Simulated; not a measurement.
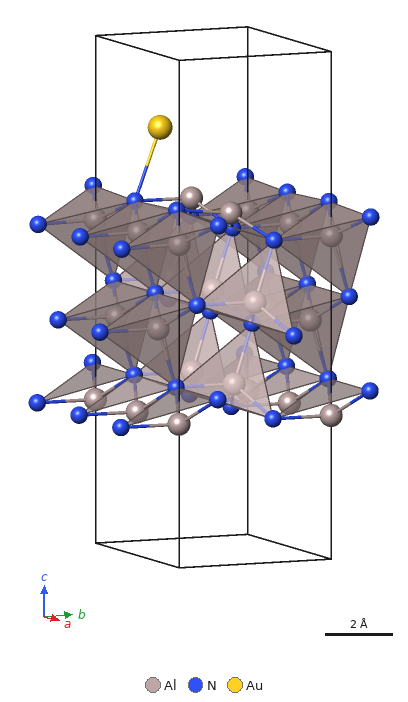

Figure 1. The input geometry (polyhedral view of the cell of the calculation, with the vacuum cut short, seen slightly off an axis; polyhedra are completed across the faces of the cell). An atom can appear more than once, as a periodic image.

# Single-point calculation of Al$_{12}$AuN$_{12}$ (part 1 of 2)

System: Al$_{12}$AuN$_{12}$ (slab, 25 atoms in the cell).
Method: DFT, PBE, dispersion d3bj, plane waves, PAW, spin-polarised.

The structure derives from an entry of the Crystallography Open Database. Figures and captions count atoms from 1; the log counts them from 0 in places.

### The input
```yaml
crystal:
  lattice:
    - [6.2188310381, 0.0, 0.0]
    - [0.0, 4.97878456, 0.0]
    - [0.0, 0.0, 25.2832766044]
  atoms:
    - { symbol: Al, position: [0.5, 0.9984424904, 0.3361906027] }
    - { symbol: Al, position: [0.0, 0.9984424904, 0.3361906027] }
    - { symbol: "N", position: [0.5, 0.6165575096, 0.3361906027] }
    - { symbol: "N", position: [0.0, 0.6165575096, 0.3361906027] }
    - { symbol: Al, position: [0.75, 0.4984424904, 0.3716927632] }
    - { symbol: Al, position: [0.25, 0.4984424904, 0.3716927632] }
    - { symbol: "N", position: [0.75, 0.1165575096, 0.3716927632] }
    - { symbol: "N", position: [0.25, 0.1165575096, 0.3716927632] }
    - { symbol: Al, position: [0.75, 0.9984424904, 0.4426970842] }
    - { symbol: Al, position: [0.25, 0.9984424904, 0.4426970842] }
    - { symbol: "N", position: [0.75, 0.6165575096, 0.4426970842] }
    - { symbol: "N", position: [0.25, 0.6165575096, 0.4426970842] }
    - { symbol: Al, position: [0.0003843437, 0.4978966988, 0.4768299223] }
    - { symbol: Al, position: [0.4996142437, 0.4978941892, 0.4768250407] }
    - { symbol: "N", position: [0.0001766926, 0.1170967245, 0.4772056996] }
    - { symbol: "N", position: [0.4998261531, 0.1171024656, 0.4772006494] }
    - { symbol: Al, position: [-0.0059470867, 1.0029201885, 0.5507258874] }
    - { symbol: Al, position: [0.5059420346, 1.0029224848, 0.5507170624] }
    - { symbol: "N", position: [-0.0012288538, 0.6234020109, 0.5492206191] }
    - { symbol: "N", position: [0.5012115614, 0.6234150502, 0.5492065604] }
    - { symbol: Al, position: [0.2500037693, 0.4926994092, 0.5790800294] }
    - { symbol: Al, position: [0.7499709406, 0.4761882158, 0.5761251933] }
    - { symbol: "N", position: [0.2500050723, 0.121301569, 0.5794186926] }
    - { symbol: "N", position: [0.7499913671, 0.1217949679, 0.5831471635] }
    - { symbol: Au, position: [1.2504831445, 0.2862068737, 0.6656888196], spin: 1.0 }
basis:
  ecutwfc: "700 eV"
kpoints:
  mp_grid: { grid: [5, 6, 1] }
hamiltonian:
  xc: pbe
  dispersion: d3bj
scf:
  occupations: { method: gaussian, width: 0.05 }
output:
  forces: true
  eigenvalues: true
magnetization:
  spin_polarized: true
efield:
  axis: 3
  dipole_correction: true
  ramp_width: 0.04
```

Command:
```bash
dft run input.yaml --threads 4 --pin off --max-ram 10240MiB --backend cpu --events-out ev --progress --plain --runs-dir out
```

### Log
```
Engine: dft, x86_64-unknown-linux-gnu
Pseudopotentials: kind: paw
Pseudopotential: Al, paw, valence charge 3, recommended cutoff 420 eV (normal), Al.paw
Pseudopotential: N, paw, valence charge 5, recommended cutoff 420 eV (normal), N.paw
Pseudopotential: Au, paw, valence charge 19, recommended cutoff 420 eV (normal), Au.paw
Functional definition: PBE
  parameter kappa = 0.804
  parameter beta = 0.06672455060314922
  exchange = pbe_x(kappa = kappa, mu = beta*pi^2/3)
  correlation = pbe_c(beta = beta)
Crystal: 25 atoms, lattice volume = 782.826 Å³
Basis set: ecut = 700 eV, 32959 PW (Γ), exchange–correlation on 108×90×450 points (8 copies of the dense FFT grid, shifted against one another)
Bands: 83, of which v1, the nominal top of the filled ones, is band 58 counted from 1 (57 counted from 0)
Symmetry: 1 space group operations
k-points: 16 of 30 (time reversal used)
Non-local potential: Al, projectors of the file, l = 0: 2, l = 1: 2, l = 2: 1
Non-local potential: N, projectors of the file, l = 0: 2, l = 1: 2, l = 2: 1
Non-local potential: Au, projectors of the file, l = 0: 3, l = 1: 2, l = 2: 2, l = 3: 1
PAW form: soft (Blöchl's): semilocal exchange-correlation on the pseudo side does not see the compensation charge
PAW one-centre angular grid: Al, 110 points (default); XC on 64 Gauss nodes
PAW one-centre angular grid: N, 110 points (default); XC on 64 Gauss nodes
PAW one-centre angular grid: Au, 590 points (default); XC on 64 Gauss nodes
Initial density: superposition of atomic densities (neutral atoms: chi_scale 0, normalization atom)
Starting moments: Σ|m| = 1 μB on 1 of 25 sites
Initial wavefunctions: pseudopotential atomic-orbital guess
Functional: x = pbe(κ = 0.804, μ = 0.2195149727645171), c = pbe(β = 0.06672455060314922)
SCF iter   1: F=—  HF=-24271.049465 eV  |F-HF|=—  |Δ(HF+E_count)|=         —  Δρ=5.52e-2 (↑5.52e-2 ↓5.34e-2)  dr2=1.34e2  dr2_m=3.39e-1  M=0.400 μB ∫|m|=0.498 μB  β_m=0.30  ethr=3.10e-3  p=0.000 e·Å  D=8.26e-8 V/Å  ΔV_dip=-0.00 eV  dr2_dipole=1.88e0  V_vac-E_F(+/−)=6.33/6.33 eV  ⟨swp⟩=8.8  Hψ=13845  notcnv=0  defer=273
efield: sawtooth ramp at fractional position 0.9809 (placed from the atoms, in the widest stretch of the axis that holds none; the zero of the levels goes with the place), width 0.0400; the density the first Hamiltonian is built on has a dipole p = 0.000 e·Å; the dipole correction subtracts the counter field D = 8.26e-8 V/Å, which shifts the + side's vacuum level by -0.00 eV against the − side's; the planar-averaged density in the ramp window peaks in size at 6.0e-7 e/Å³
preconditioner: auto → LDOS  [metal: Δε(μ)=0.034 eV  Ē_g=13.067 eV  σ=0.050 eV  W_gap=0.36  n_scr=102 (ndim 8)  ℏωp=13.6 eV  f_vac=0.555  D(μ)=3.73/eV (n_scr^D=6)]
spin=Collinear: LDOS preconditioning applied to the charge; magnetization (m = ρ↑ − ρ↓) channel mixes plain (no charge-response kernel on spin).
SCF iter   2: F=—  HF=-24243.516220 eV  |F-HF|=—  |Δ(HF+E_count)|=    2.75e1  Δρ=2.52e-2 (↑2.52e-2 ↓2.35e-2)  dr2=3.64e1  dr2_m=1.76e-1  M=0.597 μB ∫|m|=0.642 μB  β_m=0.30  ethr=3.10e-3  p=-0.067 e·Å  D=-1.54e-2 V/Å  ΔV_dip=0.39 eV  dr2_dipole=4.90e-1  V_vac-E_F(+/−)=5.93/5.54 eV  ⟨swp⟩=4.2  Hψ=6239  notcnv=0  defer=630  κ⁻¹=1.0e0(r=1)
SCF iter   3: F=—  HF=-24236.781283 eV  |F-HF|=—  |Δ(HF+E_count)|=    6.73e0  Δρ=1.44e-2 (↑1.44e-2 ↓1.28e-2)  dr2=9.63e0  dr2_m=1.02e-1  M=0.748 μB ∫|m|=0.784 μB  β_m=0.30  ethr=3.10e-3  p=-0.188 e·Å  D=-4.34e-2 V/Å  ΔV_dip=1.10 eV  dr2_dipole=2.57e-1  V_vac-E_F(+/−)=5.53/4.43 eV  ⟨swp⟩=3.4  Hψ=5136  notcnv=0  defer=636  κ⁻¹=3.3e-2(r=2)
SCF iter   4: F=—  HF=-24235.453441 eV  |F-HF|=—  |Δ(HF+E_count)|=    1.33e0  Δρ=9.97e-3 (↑9.97e-3 ↓7.83e-3)  dr2=3.45e0  dr2_m=6.97e-2  M=0.885 μB ∫|m|=0.897 μB  β_m=0.30  ethr=3.10e-3  p=-0.270 e·Å  D=-6.24e-2 V/Å  ΔV_dip=1.58 eV  dr2_dipole=2.58e-1  V_vac-E_F(+/−)=5.23/3.65 eV  ⟨swp⟩=3.9  Hψ=4443  notcnv=0  defer=662  κ⁻¹=3.2e-3(r=3)
SCF iter   5: F=—  HF=-24235.045333 eV  |F-HF|=—  |Δ(HF+E_count)|=   4.08e-1  Δρ=7.85e-3 (↑7.85e-3 ↓5.41e-3)  dr2=1.44e0  dr2_m=5.66e-2  M=0.947 μB ∫|m|=0.956 μB  β_m=0.30  ethr=3.00e-3  p=-0.272 e·Å  D=-6.29e-2 V/Å  ΔV_dip=1.59 eV  dr2_dipole=1.38e-1  V_vac-E_F(+/−)=4.95/3.35 eV  ⟨swp⟩=2.3  Hψ=3259  notcnv=0  defer=662  κ⁻¹=1.4e-3(r=4)
SCF iter   6: F=—  HF=-24234.959653 eV  |F-HF|=—  |Δ(HF+E_count)|=   8.57e-2  Δρ=6.57e-3 (↑6.57e-3 ↓4.44e-3)  dr2=8.68e-1  dr2_m=4.01e-2  M=0.982 μB ∫|m|=0.995 μB  β_m=0.30  ethr=1.25e-3  p=-0.262 e·Å  D=-6.05e-2 V/Å  ΔV_dip=1.53 eV  dr2_dipole=9.02e-2  V_vac-E_F(+/−)=4.89/3.36 eV  ⟨swp⟩=2.0  Hψ=2156  notcnv=0  defer=665  κ⁻¹=7.9e-4(r=5)
SCF iter   7: F=—  HF=-24234.845999 eV  |F-HF|=—  |Δ(HF+E_count)|=   1.14e-1  Δρ=3.44e-3 (↑3.44e-3 ↓2.66e-3)  dr2=1.59e-1  dr2_m=3.63e-2  M=0.998 μB ∫|m|=1.019 μB  β_m=1.20  ethr=7.54e-4  p=-0.233 e·Å  D=-5.38e-2 V/Å  ΔV_dip=1.36 eV  dr2_dipole=3.89e-2  V_vac-E_F(+/−)=4.77/3.41 eV  ⟨swp⟩=2.7  Hψ=3144  notcnv=0  defer=666
Mixer restart at iter 7: flushing history
spin-set hold released at iteration 7 (site moments contracting): the magnetisation degrees of freedom join the quasi-Newton model from the next iteration; the mixer history was flushed
SCF iter   8: F=—  HF=-24234.871586 eV  |F-HF|=—  |Δ(HF+E_count)|=   2.56e-2  Δρ=1.51e-3 (↑1.51e-3 ↓1.40e-3)  dr2=8.02e-2  dr2_m=4.56e-4  M=1.000 μB ∫|m|=1.058 μB  β_m=0.37  ethr=1.38e-4  p=-0.224 e·Å  D=-5.17e-2 V/Å  ΔV_dip=1.31 eV  dr2_dipole=2.32e-2  V_vac-E_F(+/−)=4.82/3.51 eV  ⟨swp⟩=2.5  Hψ=4753  notcnv=0  defer=670
density mixer auto → msr1: gapped (density of states about μ 0.21 of a free-electron gas's, 102 screened modes)
SCF iter   9: F=—  HF=-24234.867107 eV  |F-HF|=—  |Δ(HF+E_count)|=   4.48e-3  Δρ=1.13e-3 (↑1.04e-3 ↓1.13e-3)  dr2=2.88e-2  dr2_m=5.19e-3  M=1.000 μB ∫|m|=1.084 μB  β_m=0.68  ethr=6.98e-5  p=-0.207 e·Å  D=-4.79e-2 V/Å  ΔV_dip=1.21 eV  dr2_dipole=1.18e-2  V_vac-E_F(+/−)=4.85/3.64 eV  ⟨swp⟩=2.1  Hψ=3037  notcnv=0  defer=670
SCF iter  10: F=—  HF=-24234.878672 eV  |F-HF|=—  |Δ(HF+E_count)|=   1.16e-2  Δρ=4.79e-4 (↑4.78e-4 ↓4.79e-4)  dr2=1.25e-2  dr2_m=6.46e-5  M=1.000 μB ∫|m|=1.074 μB  β_m=0.56  ethr=2.50e-5  p=-0.166 e·Å  D=-3.84e-2 V/Å  ΔV_dip=0.97 eV  dr2_dipole=1.08e-3  V_vac-E_F(+/−)=4.81/3.84 eV  ⟨swp⟩=2.6  Hψ=3735  notcnv=0  defer=670
SCF iter  11: F=—  HF=-24234.876552 eV  |F-HF|=—  |Δ(HF+E_count)|=   2.12e-3  Δρ=2.51e-4 (↑2.50e-4 ↓2.51e-4)  dr2=2.98e-3  dr2_m=2.22e-5  M=1.000 μB ∫|m|=1.072 μB  β_m=0.51  ethr=1.08e-5  p=-0.155 e·Å  D=-3.59e-2 V/Å  ΔV_dip=0.91 eV  dr2_dipole=2.47e-4  V_vac-E_F(+/−)=4.81/3.90 eV  ⟨swp⟩=2.1  Hψ=4361  notcnv=0  defer=672
SCF iter  12: F=—  HF=-24234.876106 eV  |F-HF|=—  |Δ(HF+E_count)|=   4.46e-4  Δρ=8.88e-5 (↑8.88e-5 ↓8.23e-5)  dr2=4.36e-4  dr2_m=5.59e-6  M=1.000 μB ∫|m|=1.072 μB  β_m=0.47  ethr=2.59e-6  p=-0.150 e·Å  D=-3.47e-2 V/Å  ΔV_dip=0.88 eV  dr2_dipole=6.20e-5  V_vac-E_F(+/−)=4.80/3.93 eV  ⟨swp⟩=2.1  Hψ=3660  notcnv=0  defer=672
SCF iter  13: F=—  HF=-24234.876031 eV  |F-HF|=—  |Δ(HF+E_count)|=   7.54e-5  Δρ=3.66e-5 (↑3.66e-5 ↓3.33e-5)  dr2=4.78e-5  dr2_m=2.14e-6  M=1.000 μB ∫|m|=1.072 μB  β_m=0.49  ethr=3.79e-7  p=-0.148 e·Å  D=-3.41e-2 V/Å  ΔV_dip=0.86 eV  dr2_dipole=1.27e-5  V_vac-E_F(+/−)=4.80/3.94 eV  ⟨swp⟩=2.2  Hψ=3408  notcnv=0  defer=672
SCF iter  14: F=—  HF=-24234.875951 eV  |F-HF|=—  |Δ(HF+E_count)|=   8.01e-5  Δρ=1.98e-5 (↑1.98e-5 ↓1.61e-5)  dr2=7.95e-6  dr2_m=6.12e-7  M=1.000 μB ∫|m|=1.071 μB  β_m=0.47  ethr=4.16e-8  p=-0.146 e·Å  D=-3.37e-2 V/Å  ΔV_dip=0.85 eV  dr2_dipole=4.99e-7  V_vac-E_F(+/−)=4.80/3.94 eV  ⟨swp⟩=2.3  Hψ=3524  notcnv=0  defer=672
SCF iter  15: F=—  HF=-24234.875951 eV  |F-HF|=—  |Δ(HF+E_count)|=   6.39e-7  Δρ=8.93e-6 (↑8.79e-6 ↓8.93e-6)  dr2=1.45e-6  dr2_m=2.19e-7  M=1.000 μB ∫|m|=1.071 μB  β_m=0.48  ethr=6.91e-9  p=-0.145 e·Å  D=-3.35e-2 V/Å  ΔV_dip=0.85 eV  dr2_dipole=6.90e-8  V_vac-E_F(+/−)=4.80/3.95 eV  ⟨swp⟩=2.0  Hψ=3517  notcnv=0  defer=672
SCF iter  16: F=—  HF=-24234.875952 eV  |F-HF|=—  |Δ(HF+E_count)|=   3.89e-7  Δρ=4.69e-6 (↑4.29e-6 ↓4.69e-6)  dr2=3.44e-7  dr2_m=8.18e-8  M=1.000 μB ∫|m|=1.071 μB  β_m=0.48  ethr=1.26e-9  p=-0.145 e·Å  D=-3.36e-2 V/Å  ΔV_dip=0.85 eV  dr2_dipole=2.37e-9  V_vac-E_F(+/−)=4.80/3.95 eV  ⟨swp⟩=2.2  Hψ=3679  notcnv=0  defer=672
iter 17 did not close the SCF: its close was put off for a magnetic moment that had not settled (scf_convergence_deferred on its scf_iter line)
SCF iter  17: F=-24234.875952 eV  HF=-24234.875952 eV  |F-HF|=7.17e-8  |Δ(HF+E_count)|=   2.00e-7  Δρ=1.84e-6 (↑1.84e-6 ↓1.84e-6)  dr2=2.25e-8  dr2_m=1.94e-8  M=1.000 μB ∫|m|=1.071 μB  β_m=0.54  ethr=8.70e-11  p=-0.145 e·Å  D=-3.36e-2 V/Å  ΔV_dip=0.85 eV  dr2_dipole=1.95e-9  V_vac-E_F(+/−)=4.80/3.95 eV  ⟨swp⟩=32.6  Hψ=25684  notcnv=0
iter 18 did not close the SCF: its close was put off for a magnetic moment that had not settled (scf_convergence_deferred on its scf_iter line)
SCF iter  18: F=-24234.875952 eV  HF=-24234.875952 eV  |F-HF|=1.35e-8  |Δ(HF+E_count)|=   8.26e-8  Δρ=9.58e-7 (↑9.02e-7 ↓9.58e-7)  dr2=5.96e-9  dr2_m=5.14e-9  M=1.000 μB ∫|m|=1.071 μB  β_m=0.60  ethr=1.96e-11  p=-0.145 e·Å  D=-3.36e-2 V/Å  ΔV_dip=0.85 eV  dr2_dipole=2.02e-12  V_vac-E_F(+/−)=4.80/3.95 eV  ⟨swp⟩=7.8  Hψ=10780  notcnv=0
iter 19 did not close the SCF: its close was put off for a magnetic moment that had not settled (scf_convergence_deferred on its scf_iter line)
SCF iter  19: F=-24234.875952 eV  HF=-24234.875952 eV  |F-HF|=3.64e-10  |Δ(HF+E_count)|=   1.66e-8  Δρ=6.44e-7 (↑5.34e-7 ↓6.44e-7)  dr2=5.12e-9  dr2_m=1.81e-9  M=1.000 μB ∫|m|=1.071 μB  β_m=0.59  ethr=5.18e-12  p=-0.145 e·Å  D=-3.36e-2 V/Å  ΔV_dip=0.85 eV  dr2_dipole=1.88e-11  V_vac-E_F(+/−)=4.80/3.95 eV  ⟨swp⟩=5.6  Hψ=9120  notcnv=0
SCF iter  20: F=-24234.875952 eV  HF=-24234.875952 eV  |F-HF|=1.74e-9  |Δ(HF+E_count)|=   2.86e-9  Δρ=2.77e-7 (↑2.77e-7 ↓2.38e-7)  dr2=9.18e-10  dr2_m=3.16e-10  M=1.000 μB ∫|m|=1.071 μB  ethr=4.45e-12  p=-0.145 e·Å  D=-3.36e-2 V/Å  ΔV_dip=0.85 eV  dr2_dipole=1.01e-12  V_vac-E_F(+/−)=4.80/3.95 eV  ⟨swp⟩=3.1  Hψ=8185  notcnv=0
SCF 1 converged in 20 iterations: F = -24234.875952 eV  dr2 = 9.18e-10
  greatest PAW one-centre occupation: 1.000 electrons in one spin orbital (limit 2), on the Au atom at site 24 (counted from 0), in its partial waves of l = 0
```

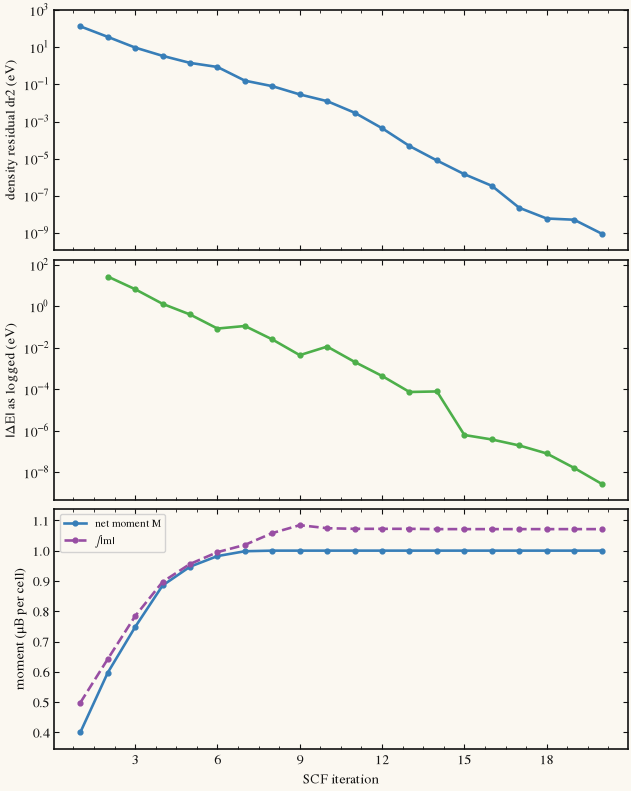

Figure 2. Convergence of the self-consistent field: density residual dr2, size of the energy change and magnetic moment against the SCF iteration. The residual falls at every step. The net moment goes from 0.4 to 1.0 μB per cell.

Cost: the run behind this (25 atoms in its input) took 3.6 min of wall time on 4 threads of Intel Xeon Platinum 8488C (Sapphire Rapids), with a peak memory of 5.2 GiB. The host was shared, and the program was a development build.
